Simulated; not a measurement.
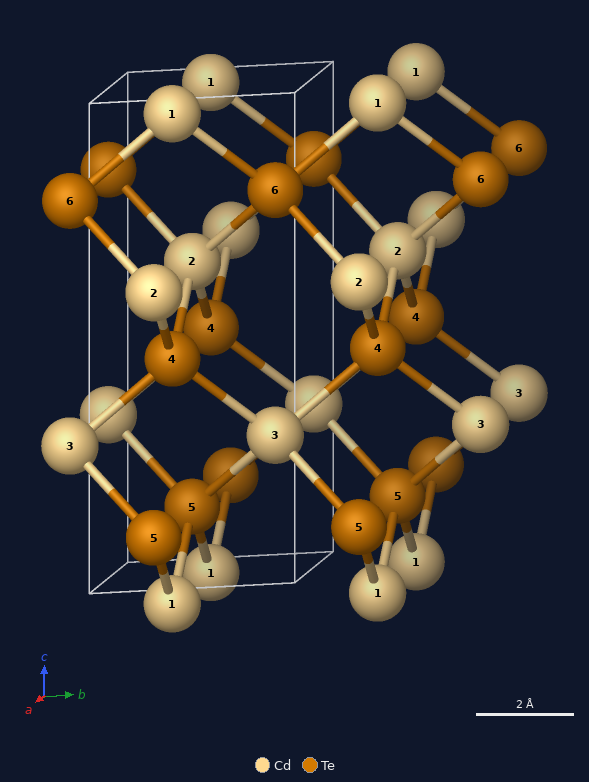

Figure 1. The structure (ball-and-stick view of the cell of the calculation, repeated 2 × 2 × 1, seen slightly off an axis; atoms are numbered from 1 in the order of the input). An atom can appear more than once, as a periodic image. Near neighbours in the periodic cell (some may lie outside the picture): Cd has 4 Te at 2.83 to 2.84 Å; Te has 4 Cd at 2.83 to 2.84 Å.

**Single-point calculation of CdTe**

System: CdTe (P3₁21, 6 atoms in the cell).
Method: DFT PBEsol, scalar-relativistic, plane waves, PAW, no spin polarisation.

The structure was made by swapping elements on the sites of another compound; it need not be a known phase. It belongs to a series of runs on one base structure; here: band edges sought over the zone. Figures and captions count atoms from 1; the log counts them from 0 in places.

### Input file
```yaml
crystal:
  lattice:
    - [4.5238169887, 0.0, 0.0]
    - [-2.2619084944, 3.9177404343, 0.0]
    - [0.0, 0.0, 10.26478118]
  atoms:
    - { symbol: Cd, position: [0.4974241765, 0.4974241765, 0.0] }
    - { symbol: Cd, position: [0.0, 0.5025758235, 0.6666666667] }
    - { symbol: Cd, position: [0.5025758235, 0.0, 0.3333333333] }
    - { symbol: Te, position: [0.4986584367, 0.4986584367, 0.5] }
    - { symbol: Te, position: [0.0, 0.5013415633, 0.1666666667] }
    - { symbol: Te, position: [0.5013415633, 0.0, 0.8333333333] }
basis:
  ecutwfc: 420
kpoints:
  mp_grid: { grid: [12, 12, 4] }
  band_path: { path: [VBM, CBM], npoints: 2 }
hamiltonian:
  xc: pbesol
scf:
  occupations: { method: gaussian, width: 0.02 }
output:
  forces: true
  stress: true
  eigenvalues: true
checkpoint:
  read: start.run
  write: ck
  compress: false
  write_wavefunctions: false
  write_every: 100000
```

Machine: 1 thread of AMD EPYC (Zen 5), 64 GiB of memory available, shared host.

Launch command:
```bash
dft run input.yaml --threads 1 --pin off --max-ram 2560MiB --backend cpu --events-out ev --progress --plain --runs-dir out
```

### Log
```
Engine: dft, x86_64-unknown-linux-gnu
Pseudopotentials: kind: paw
Pseudopotential: Cd, paw, valence charge 20, recommended cutoff 420 eV (normal), Cd.paw
Pseudopotential: Te, paw, valence charge 16, recommended cutoff 420 eV (normal), Te.paw
Functional definition: PBEsol
  exchange = pbesol_x
  correlation = pbesol_c
Crystal: 6 atoms, lattice volume = 181.924 Å³
Basis set: ecut = 420 eV, 3581 PW (Γ), exchange–correlation on 64×64×144 points (8 copies of the dense FFT grid, shifted against one another)
Bands: 65, of which v1, the nominal top of the filled ones, is band 54 counted from 1 (53 counted from 0)
Symmetry: 6 space group operations
Space group: P3121 (ITA 152), of the structure as read, at distance tolerance 5.7e-5 Å
k-points: 69 of 576 (time reversal used)
Non-local potential: Cd, projectors of the file, l = 0: 3, l = 1: 2, l = 2: 2, l = 3: 1
Non-local potential: Te, projectors of the file, l = 0: 2, l = 1: 2, l = 2: 2, l = 3: 2
PAW form: soft (Blöchl's): semilocal exchange-correlation on the pseudo side does not see the compensation charge
PAW frozen core: Cd, regenerated for the run's functional, and the local potential with it (the file was generated under x = pbe(κ = 0.804, μ = 0.2195149727645171), c = pbe(β = 0.06672455060314922))
PAW frozen core: Te, regenerated for the run's functional, and the local potential with it (the file was generated under x = pbe(κ = 0.804, μ = 0.2195149727645171), c = pbe(β = 0.06672455060314922))
PAW one-centre angular grid: Cd, 590 points (default); XC on 64 Gauss nodes
PAW one-centre angular grid: Te, 590 points (default); XC on 64 Gauss nodes
Initial density: read from a saved state, or passed on in memory by an earlier SCF of this step, an earlier step, the calling program or the single point that the run made first
Initial wavefunctions: pseudopotential atomic-orbital guess
Functional: x = pbesol(κ = 0.804, μ = 0.12345679012345678), c = pbesol(β = 0.046)
iter 1 solved again at ethr=1.76e-7 eV; its pass at ethr=3.10e-3 eV (dr2=1.90e-4 eV) is discarded
SCF iter   1: F=—  HF=-45258.542297 eV  |F-HF|=—  |Δ(HF+E_count)|=         —  Δρ=8.08e-7  dr2=6.69e-10  ethr=1.76e-7  ⟨swp⟩=4.0  Hψ=29874  notcnv=0
eigensolver tolerance schedule: the retry pair's looser diagonalisation over-reported the residual by 283665.41 of it (diagonalisation noise at an unbounded share of the residual, at the tolerance the schedule requests for it); recorded, not acted on — ethr = c·dr2/N_el stays at c = 1.0e-1
preconditioner: auto → Resta (q_TF=auto, 2.501 Å⁻¹)  ε∞=4.3  [insulator: Δε(μ)=0.096 eV  Ē_g=11.138 eV  σ=0.020 eV  W_gap=1.00  n_scr=50 (ndim 8)  ℏωp=20.2 eV  f_vac=0.020  D(μ)=0.00/eV (n_scr^D=0)  ε∞_Penn≈4.3]
SCF iter   2: F=—  HF=-45258.542417 eV  |F-HF|=—  |Δ(HF+E_count)|=   1.19e-4  Δρ=3.46e-7  dr2=1.30e-10  ethr=1.00e-12  ⟨swp⟩=8.0  Hψ=19670  notcnv=0
SCF iter   3: F=-45258.542417 eV  HF=-45258.542417 eV  |F-HF|=3.64e-11  |Δ(HF+E_count)|=  6.55e-11  Δρ=2.16e-7  dr2=4.94e-11  ethr=1.00e-12  ⟨swp⟩=1.0  Hψ=9247  notcnv=0
SCF 1 converged in 3 iterations: F = -45258.542417 eV  dr2 = 4.94e-11
  greatest PAW one-centre occupation: 1.000 electrons in one spin orbital (limit 2), on the Cd atom at site 2 (counted from 0), in its partial waves of l = 0
NSCF: frozen V_eff on 34 k-points
NSCF: frozen V_eff on 34 k-points
NSCF: frozen V_eff on 19 k-points
NSCF: frozen V_eff on 8 k-points
NSCF: frozen V_eff on 18 k-points
NSCF: frozen V_eff on 8 k-points
NSCF: frozen V_eff on 18 k-points
NSCF: frozen V_eff on 8 k-points
NSCF: frozen V_eff on 4 k-points
NSCF: frozen V_eff on 3 k-points
SCF converged after 3 iterations
Free energy (F): -45258.542417 eV
Harris-Foulkes:  -45258.542417 eV  (|F-HF|=3.64e-11)
Internal energy: -45258.542416 eV  (E = F + TS)
E sigma→0 (E₀):  -45258.542416 eV
Entropy (-TS):   -0.000000 eV (-0.000 meV/atom)
Fermi energy:    9.140090 eV
--- Per-component energies (eV) ---
  E_band       = -2220.209851
  E_kinetic    = 2057.526475
  E_local      = -14794.670225  (includes V_loc(G=0)·N_el)
  E_nonlocal   = -813.583565
  E_hartree    = 7533.664114
  E_xc         = -896.054360
  E_vxc        = -975.134434  (∫ρ·V_xc dr)
  E_paw        = -25796.783683  (= ΣΔE_a)
  E_vpaw       = -2761.675183  (= ΣTr[D̂ρ^β])
  E_aug_tail   = -0.000487  (compensation charges beyond the density's cutoff)
  E_ewald      = -12550.791009
  E_core_change = 2.150325  (= ΣΔE_core)
  E_smearing   = -0.000000  (= −TS)
  E_closure    = 0.000000  (closes the sum)
  Σ components = -45258.542417   (vs F -45258.542417, Δ=0.00e0)
--- Forces (eV/Å), atoms counted from 1 ---
  atom   1  Cd     0.00004209     0.00007291    -0.00000000
  atom   2  Cd     0.00004209    -0.00007291     0.00000000
  atom   3  Cd    -0.00008419    -0.00000000    -0.00000000
  atom   4  Te     0.00043825     0.00075908    -0.00000000
  atom   5  Te     0.00043825    -0.00075908     0.00000000
  atom   6  Te    -0.00087651    -0.00000000    -0.00000000
  max |Σ_I F_I| component: 1.04e-17 eV/Å
--- Stress (GPa, compression-positive) ---
       -0.021553       0.000000       0.000000
       -0.000000      -0.021553      -0.000000
        0.000000      -0.000000      -0.013045
  P = ⅓ Tr σ = -0.0187 GPa (-0.187 kbar)
--- Band table (eV; the first three rows and the last of 69) ---
  k-point 0: bands = ["-93.2051", "-93.2051", "-93.2051", "-54.3037", "-54.3037", "-54.3037", "-54.2965", "-54.2964", "-54.2964", "-54.2943", "-54.2943", "-54.2939", "-27.1911", "-27.1911", "-27.1894", "-27.1820", "-27.1820", "-27.1820", "-27.1508", "-27.1508", "-27.1504", "-27.1306", "-27.1296", "-27.1296", "-27.1226", "-27.1215", "-27.1215", "-2.6407", "-1.9532", "-1.9532", "0.4660", "0.4660", "0.6362", "0.6362", "0.6418", "0.7057", "0.7251", "0.7586", "0.7587", "0.7587", "0.7788", "0.7788", "0.8328", "0.9343", "0.9343", "4.9874", "4.9874", "7.0757", "8.4329", "8.4329", "8.4774", "8.4774", "8.6396", "9.0238", "9.1880", "11.4986", "11.4986", "13.1599", "13.1599", "13.8322", "13.8322", "14.9423", "15.3045", "15.4295", "15.5888"]
  k-point 1: bands = ["-93.2051", "-93.2051", "-93.2051", "-54.3037", "-54.3037", "-54.3037", "-54.2965", "-54.2964", "-54.2964", "-54.2943", "-54.2942", "-54.2940", "-27.1915", "-27.1905", "-27.1895", "-27.1820", "-27.1820", "-27.1820", "-27.1508", "-27.1506", "-27.1505", "-27.1305", "-27.1299", "-27.1294", "-27.1225", "-27.1219", "-27.1213", "-2.5867", "-2.2054", "-1.7493", "0.4139", "0.5407", "0.6117", "0.6433", "0.6533", "0.6820", "0.7286", "0.7481", "0.7489", "0.7554", "0.7660", "0.8105", "0.8390", "0.8865", "1.0037", "4.3351", "5.8954", "7.1847", "7.9549", "8.0323", "8.4203", "8.4765", "8.6115", "8.9150", "10.0814", "11.3199", "11.5321", "12.7884", "13.6157", "13.7689", "14.4242", "14.5967", "14.9630", "15.1512", "15.3038"]
  k-point 2: bands = ["-93.2051", "-93.2051", "-93.2051", "-54.3037", "-54.3037", "-54.3037", "-54.2965", "-54.2965", "-54.2964", "-54.2944", "-54.2941", "-54.2941", "-27.1917", "-27.1899", "-27.1899", "-27.1820", "-27.1820", "-27.1820", "-27.1509", "-27.1505", "-27.1505", "-27.1303", "-27.1303", "-27.1293", "-27.1223", "-27.1223", "-27.1212", "-2.4329", "-2.4329", "-1.6699", "0.3954", "0.6008", "0.6202", "0.6202", "0.6495", "0.6495", "0.7372", "0.7372", "0.7472", "0.7472", "0.7686", "0.8214", "0.8569", "0.8569", "1.0435", "4.0893", "6.9399", "6.9399", "7.4949", "7.4949", "8.4190", "8.5446", "8.5446", "9.0921", "10.8534", "10.8534", "11.5314", "12.6648", "13.8425", "13.9142", "14.5297", "14.5297", "15.1530", "15.1530", "15.2813"]
  k-point 68: bands = ["-93.2051", "-93.2051", "-93.2051", "-54.3038", "-54.3038", "-54.3037", "-54.2966", "-54.2965", "-54.2965", "-54.2942", "-54.2942", "-54.2940", "-27.1913", "-27.1913", "-27.1898", "-27.1816", "-27.1816", "-27.1814", "-27.1502", "-27.1502", "-27.1502", "-27.1305", "-27.1299", "-27.1299", "-27.1217", "-27.1213", "-27.1213", "-1.8534", "-1.8534", "-1.8463", "0.4807", "0.6713", "0.6713", "0.6913", "0.6913", "0.6961", "0.7231", "0.7877", "0.7877", "0.8080", "0.8080", "0.8216", "1.0935", "1.2897", "1.2897", "4.0833", "5.0957", "5.0957", "6.2308", "6.2308", "6.4289", "6.4289", "7.4486", "8.3437", "11.6714", "11.6714", "11.7543", "12.9435", "13.5092", "13.5092", "14.1897", "15.1997", "15.4003", "15.4003", "16.7748"]
```

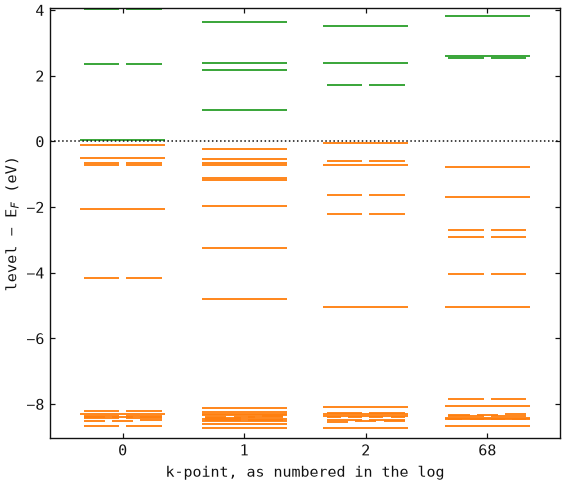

Figure 2. Kohn–Sham levels near the Fermi level (dotted) at the few k-points that the log prints; levels within 0.02 eV of each other stand side by side. Among these points the highest filled and lowest empty levels are 0.10 eV apart, which is the gap on the mesh.

### Results in brief

- outcome: converged
- space group (tolerance 0.01 Å): P3₁21 (152)
- electrons treated: 108
- free energy: −45258.5424 eV
- Fermi energy: 9.140 eV
- gap on the k-point mesh: 0.10 eV
- gap on the band path: 0.10 eV
- pressure: −0.02 GPa
- largest force (length of the vector): 0.001 eV/Å
- wall time: 41 s
- peak memory: 0.83 GiB
